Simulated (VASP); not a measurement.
# ZrO2 (Cubic zirconia) with and without spin-orbit coupling, part 4 of 4

What does spin-orbit coupling change in ZrO2 (Cubic zirconia), and what does it cost? All runs use r2SCAN. The start is a cell from a database of measured crystal structures.

VASP 6.6.1, plane waves and PAW; the level of theory is named at each step.

So far. Step 6 (Total and projected DOS (r2SCAN + SOC)): The gap on this mesh is 4.00 eV, over the 3.91 eV of the band run, since this mesh misses a band edge. In the top eV of the valence band the largest shares in the PAW spheres are O p 72 %; in the lowest eV of the conduction band, Zr d 69 % and O p 9 %. The rest lies in smaller channels or between the spheres. Step 7 (Relaxing cell and atoms (r2SCAN)): It ends with forces that vanish by symmetry and a pressure of -0.05 GPa.

The database entry behind the starting cell differs from later determinations by our own check (about 0.5 % short), so it need not match the best structure at ambient conditions.

### Step 8. Relaxing cell and atoms (r2SCAN + SOC)

This step: r2SCAN, spin-orbit coupling; plane waves and PAW (Zr_sv, O) (VASP 6.6.1).

The same relaxation with spinors and spin-orbit coupling.

INCAR

```
SYSTEM = ZrO2
PREC = Accurate
ENCUT = 520
EDIFF = 1E-06
NELM = 100
ISMEAR = -1
SIGMA = 0.05
LREAL = .FALSE.
ALGO = Normal
METAGGA = R2SCAN
LASPH = .TRUE.
LNONCOLLINEAR = .TRUE.
MAGMOM = 0 0 0 0 0 0 0 0 0
NBANDS = 36
GGA_COMPAT = .FALSE.
LSORBIT = .TRUE.
LMAXMIX = 4
LORBIT = 11
LWAVE = .FALSE.
LCHARG = .FALSE.
KPAR = 4
IBRION = 2
NSW = 60
ISIF = 3
EDIFFG = -0.01
```

POSCAR

```
ZrO2
1.0
    0.0000000000      2.5350000000      2.5350000000
    2.5350000000      0.0000000000      2.5350000000
    2.5350000000      2.5350000000      0.0000000000
Zr O
1 2
Direct
    0.0000000000      0.0000000000      0.0000000000
    0.2500000000      0.2500000000      0.2500000000
    0.7500000000      0.7500000000      0.7500000000
```

KPOINTS

```
Automatic mesh
0
Gamma
7 7 7
0 0 0
```

PAW data sets: Zr_sv and O (PBE family, release 64).

The run is started by

```
> mpirun -np 4 vasp_ncl
```

What it wrote:

```text
[... set-up lines as in an earlier step ...]
 entering main loop
       N       E                     dE             d eps       ncg     rms          rms(c)
[... 15 cycles as in an earlier step ...]
   1 F= -.45914200E+02 E0= -.45914200E+02  d E =-.459142E+02  mag=     0.0000     0.0000    -0.0000
 curvature:   0.00 expect dE= 0.000E+00 dE for cont linesearch  0.000E+00
 trial: gam= 0.00000 g(F)=  0.240E-47 g(S)=  0.231E-01 ort = 0.000E+00 (trialstep = 0.100E+01)
 search vector abs. value=  0.231E-01
 bond charge predicted
       N       E                     dE             d eps       ncg     rms          rms(c)
DAV:   1    -0.460379049337E+02   -0.12370E+00   -0.49252E+00  1496   0.221E+01    0.411E+00
DAV:   2    -0.459382246069E+02    0.99680E-01   -0.45411E-01  1756   0.536E+00    0.177E+00
DAV:   3    -0.459091597711E+02    0.29065E-01   -0.46431E-02  1816   0.223E+00    0.391E-01
DAV:   4    -0.459067118441E+02    0.24479E-02   -0.20022E-02  2096   0.102E+00    0.345E-01
DAV:   5    -0.459074114285E+02   -0.69958E-03   -0.12588E-03  1740   0.219E-01    0.134E-01
DAV:   6    -0.459078782729E+02   -0.46684E-03   -0.10598E-03  2240   0.168E-01    0.380E-02
DAV:   7    -0.459078774053E+02    0.86764E-06   -0.16298E-05  1576   0.339E-02    0.167E-02
DAV:   8    -0.459078763622E+02    0.10431E-05   -0.32466E-06  1656   0.174E-02    0.397E-03
DAV:   9    -0.459078764806E+02   -0.11847E-06   -0.60325E-07   752   0.751E-03
   2 F= -.45907876E+02 E0= -.45907876E+02  d E =0.632318E-02  mag=     0.0000     0.0000     0.0000
 trial-energy change:    0.006323  1 .order    0.006054   -0.023116    0.035223
 step:   0.3896(harm=  0.3962)  dis= 0.00000  next Energy=   -45.918687 (dE=-0.449E-02)
 bond charge predicted
       N       E                     dE             d eps       ncg     rms          rms(c)
DAV:   1    -0.459692898715E+02   -0.61414E-01   -0.18447E+00  1492   0.135E+01    0.257E+00
DAV:   2    -0.459294803644E+02    0.39810E-01   -0.16146E-01  1652   0.325E+00    0.106E+00
DAV:   3    -0.459188023957E+02    0.10678E-01   -0.18664E-02  1860   0.138E+00    0.212E-01
DAV:   4    -0.459181583886E+02    0.64401E-03   -0.53137E-03  2152   0.543E-01    0.210E-01
DAV:   5    -0.459184881760E+02   -0.32979E-03   -0.44489E-04  1944   0.128E-01    0.718E-02
DAV:   6    -0.459186540815E+02   -0.16591E-03   -0.34552E-04  2196   0.965E-02    0.233E-02
DAV:   7    -0.459186556121E+02   -0.15306E-05   -0.39152E-06  1580   0.185E-02    0.109E-02
DAV:   8    -0.459186553962E+02    0.21587E-06   -0.12953E-06  1376   0.120E-02
   3 F= -.45918655E+02 E0= -.45918655E+02  d E =-.445574E-02  mag=     0.0000    -0.0000     0.0000
 curvature:  -0.20 expect dE=-0.560E-06 dE for cont linesearch -0.560E-06
 trial: gam= 0.00000 g(F)=  0.592E-48 g(S)=  0.283E-05 ort =-0.256E-03 (trialstep = 0.878E+00)
 search vector abs. value=  0.283E-05
 reached required accuracy - stopping structural energy minimisation
```

Wall time 5.5 min (4 MPI ranks of AMD EPYC 7R43, shared host); peak memory 1.1 GiB; 22 min of CPU time.

From OUTCAR (step 8):

```text
   NELECT =      24.0000    total number of electrons

 E-fermi :   8.0571

 k-point     1 :       0.0000    0.0000    0.0000
  band No.  band energies     occupation
    ...
     20       6.3055      1.00000
     21       6.3771      1.00000
     22       6.3771      1.00000
     23       6.3771      1.00000
     24       6.3771      1.00000
     25      10.7670      0.00000
     26      10.7670      0.00000
     27      10.7670      0.00000
     28      10.7670      0.00000
     29      14.0694      0.00000
    ...

  Total       -0.0076571     -0.0076571     -0.0076571      0.0000000      0.0000000      0.0000000
  in kB       -0.3716845     -0.3716845     -0.3716845      0.0000000      0.0000000      0.0000000
  external PRESSURE =      -0.3716845 kB  Pullay stress =       0.0000000 kB

 POSITION                                       TOTAL-FORCE (eV/Angst)
 -----------------------------------------------------------------------------------
      0.00000      0.00000      0.00000        -0.000000      0.000000     -0.000000
      1.27300      1.27300      1.27300        -0.000000     -0.000000     -0.000000
      3.81899      3.81899      3.81899         0.000000      0.000000      0.000000
 -----------------------------------------------------------------------------------
    total drift:                                0.000000      0.000000      0.000000

  FREE ENERGIE OF THE ION-ELECTRON SYSTEM (eV)
  ---------------------------------------------------
  free  energy   TOTEN  =       -45.9186553962 eV

  energy  without entropy=      -45.9186553962  energy(sigma->0) =      -45.91865540

 Spin-Orbit-Coupling matrix elements
 Ion:    1  E_soc:     -0.1260122
 Ion:    2  E_soc:     -0.0002592
 Ion:    3  E_soc:     -0.0002592

 magnetization (x)
# of ion       s       p       d       tot
------------------------------------------
    1        0.000   0.000   0.000   0.000
    2        0.000   0.000   0.000   0.000
    3       -0.000  -0.000   0.000  -0.000
--------------------------------------------------
tot         -0.000  -0.000   0.000  -0.000

 magnetization (y)
# of ion       s       p       d       tot
------------------------------------------
    1        0.000   0.000   0.000   0.000
    2       -0.000   0.000   0.000  -0.000
    3        0.000   0.000   0.000   0.000
--------------------------------------------------
tot         -0.000   0.000   0.000   0.000

 magnetization (z)
# of ion       s       p       d       tot
------------------------------------------
    1       -0.000   0.000  -0.000  -0.000
    2        0.000  -0.000   0.000  -0.000
    3       -0.000  -0.000   0.000  -0.000
--------------------------------------------------
tot         -0.000  -0.000  -0.000  -0.000

[... 8 parts as in an earlier step ...]

[... 10 further parts left out ...]
```

CONTCAR:

```
ZrO2
   1.00000000000000
    -0.0000000000000000    2.5459947671370178    2.5459947671370178
     2.5459947671370178    0.0000000000000000    2.5459947671370178
     2.5459947671370178    2.5459947671370178    0.0000000000000000
  Zr              O
     1     2
Direct
     0.0000000000000000    0.0000000000000000    0.0000000000000000
     0.2500000000000000    0.2500000000000000    0.2500000000000000
     0.7500000000000000    0.7500000000000000    0.7500000000000000
```

The steps of the relaxation:

```csv
step,energy less that of the first step (eV),largest force (eV/Å),pressure (GPa),volume (Å³)
1,0.0000,0.0000,3.40,32.58
2,0.0063,0.0000,-5.02,33.68
3,-0.0045,0.0000,-0.04,33.01
```

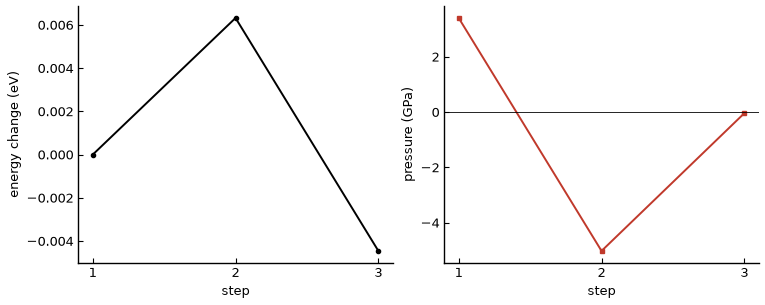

Energy and pressure along the relaxation.

```csv
"conventional cell, symmetrised",before,after,change
a (Å),5.070,5.092,+0.4 %
b (Å),5.070,5.092,+0.4 %
c (Å),5.070,5.092,+0.4 %
volume (Å³/atom),10.86,11.00,+1.3 %
```

Final coordinates:

```
Zr O
1.0
     0.00000    2.54599    2.54599
     2.54599    0.00000    2.54599
     2.54599    2.54599    0.00000
Zr O
1 2
Direct
  0.00000 0.00000 0.00000
  0.25000 0.25000 0.25000
  0.75000 0.75000 0.75000
```

This step gave:

```yaml
bands: 36
free_energy_toten: -45.92 eV
pressure: -0.03717 GPa
scf_cycles_over_all_ionic_steps: 32
gap_on_the_k_mesh: 3.956 eV
least_direct_gap_on_the_k_mesh: 4.390 eV
```

On-site spin-orbit energy by atom:

```csv
atom,on-site spin-orbit energy (eV)
Zr1,-0.126
O2,0.000
O3,0.000
```

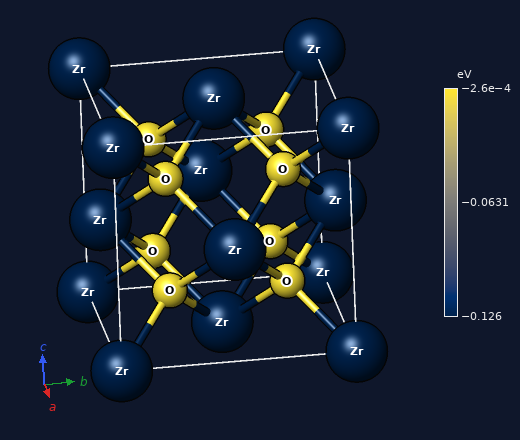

Atoms coloured by on-site spin-orbit energy. Some periodic images of atoms are drawn too.

The cell ends at 11.00 Å³/atom, under 0.05 % from the run without the coupling. The run took 5.6 times the core time, with 36 spinor bands against 18.

### Step 9. The runs together

| quantity | without | with spin-orbit coupling |
| --- | --- | --- |
| gap (eV) | 3.907 | 3.905 |
| splitting of the valence top at Γ (eV) | 0 | 0.072 |
| core minutes, bands | 7.8 | 32 |
| core minutes, DOS | 2.1 | 9.3 |
| relaxed volume (Å³/atom) | 11.00 | 11.00 |
| core minutes, relaxation | 3.9 | 22 |

### Step 10. Outcome

| Item | Value |
| --- | --- |
| gap (eV), without → with | 3.907 → 3.905 |
| splitting of the valence top at Γ (eV), without → with | 0 → 0.072 |
| relaxed volume (Å³/atom), without → with | 11.00 → 11.00 |

In words: Spin-orbit coupling moves the gap of ZrO2 (Cubic zirconia) from 3.91 to 3.91 eV. The valence top at Γ, threefold or sixfold with spin, splits into a fourfold and a twofold level, 0.07 eV apart. The relaxed volume moves by under 0.05 %. The spinor runs cost 4.2 to 5.6 times as much, on a shared host. Semilocal functionals usually underestimate gaps.

[Lines on the potential files, build, host, timing and source positions are cut from VASP's logs without a mark.]

[Logs are printed without paths, hosts, clocks, repeated set-up lines and the standing remarks that a program may print on its own settings, such as how far it seeks lower states.]

[Hosts, paths, dates, database ids (printed as entryN), source tags and the programs' standing remarks are cut or masked in the printed files.]

[A measured line is paired with the nearest computed mode of its activity, which favours agreement.]

[In band tables of VASP the shares of atoms and orbitals are scaled to a sum of 1 inside the atoms' spheres.]
